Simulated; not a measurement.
**MgH$_{2}$O$_{2}$: single-point calculation**

- system: MgH$_{2}$O$_{2}$, multiplicity 3
- method: UKS HSE06/6-31G*

The geometry comes from this level: B3LYP-D4/def2-TZVP.

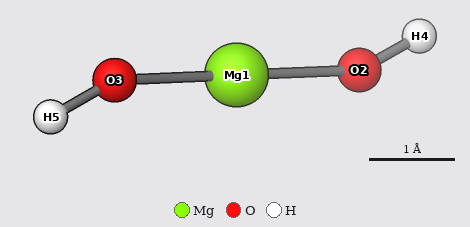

**Figure 1.** The input geometry (ball-and-stick view, seen at a tilt; atoms are numbered from 1 in the order of the input). Sticks mark near contacts. Bond lengths as drawn: H–O 0.95 Å and Mg–O 1.77 Å.

**Input file**
```yaml
crystal:
  periodic: [false, false, false]
  atoms:
    - {symbol: Mg, position_ang: [-0.001253, 0.015284, -0.006202]}
    - {symbol: O, position_ang: [-1.664387, -0.308883, 0.501171]}
    - {symbol: O, position_ang: [1.656531, 0.350967, -0.534405]}
    - {symbol: H, position_ang: [-2.475005, -0.171780, 0.978063]}
    - {symbol: H, position_ang: [2.484114, 0.114403, -0.938618]}
basis:
  gaussian: {orbitals: "6-31G*"}
magnetization: {spin_polarized: true, initial_magnetization: 2}
hamiltonian: {xc: {name: HSE06}}
scf: {omitted_lower_state_checks: [starts]}
```

Run as:
```bash
dft run in.yaml --threads 4 --pin off --events-out ev --progress --plain --max-ram 3916MiB
```

**Log**
```
Functional definition: HSE06
  name "HSE06"
  cite "Heyd, Scuseria & Ernzerhof, J. Chem. Phys. 118, 8207 (2003) doi:10.1063/1.1564060"
  cite "Krukau, Vydrov, Izmaylov & Scuseria, J. Chem. Phys. 125, 224106 (2006) doi:10.1063/1.2404663"
  cite "Heyd & Scuseria, J. Chem. Phys. 120, 7274 (2004) doi:10.1063/1.1668634"
  cite "Ernzerhof & Perdew, J. Chem. Phys. 109, 3313 (1998) doi:10.1063/1.476928"
  cite "Perdew, Burke & Ernzerhof, Phys. Rev. Lett. 77, 3865 (1996) doi:10.1103/PhysRevLett.77.3865"
  parent pbe
  parameter a = 0.25
  parameter omega = 0.11/bohr
  # The whole range is PBE's own exchange, as in plane waves. The composition of these papers is wPBEh.
  exchange = pbe_x - a*pbe_x_sr(omega) + a*exact_x_sr(omega)
  correlation = pbe_c
these checks for a lower state are left out or cut short: starts
451 factors; integrals over basis functions are off by at most 4.3e-4 eV
66 factors; integrals over basis functions are off by at most 3.6e-6 eV
mean field evaluation 1: about -9554.5224 eV, gradient 3.8e1 eV
mean field evaluation 2: about -9539.6573 eV, gradient 6.8e1 eV
mean field evaluation 4: about -9558.5698 eV, gradient 1.5e1 eV
mean field evaluation 8: about -9559.6994 eV, gradient 1.5e0 eV
mean field evaluation 16: about -9559.7225 eV, gradient 3.1e-2 eV
mean field evaluation 32: about -9559.7225 eV, gradient 1.0e-3 eV
mean field -9559.72250810 eV, -351.3133223600 hartree, gradient 4.4e-6 eV, S^2 2.010044; 0 other end points of the search recorded, 0 dependent functions left out
reference -9559.72255698 eV, -351.3133241562 hartree; 16, 14 occupied and 37, 39 virtual orbitals, 451 factors
Total energy: -9559.72255698 eV, -351.3133241562 hartree
Checks for a lower state left out: starts
```

**Summary**

| quantity | value |
| --- | --- |
| outcome | converged |
| total energy | −9559.7226 eV |
| ⟨S²⟩ | 2.010 |
| SCF solution under orbital rotations | stable |
| hardware | 4 threads of Arm Neoverse V2, 95 GiB of memory available, shared host |
| wall time | 0.9 s (CPU time 3.1 s) |
| peak memory | 0.27 GiB |
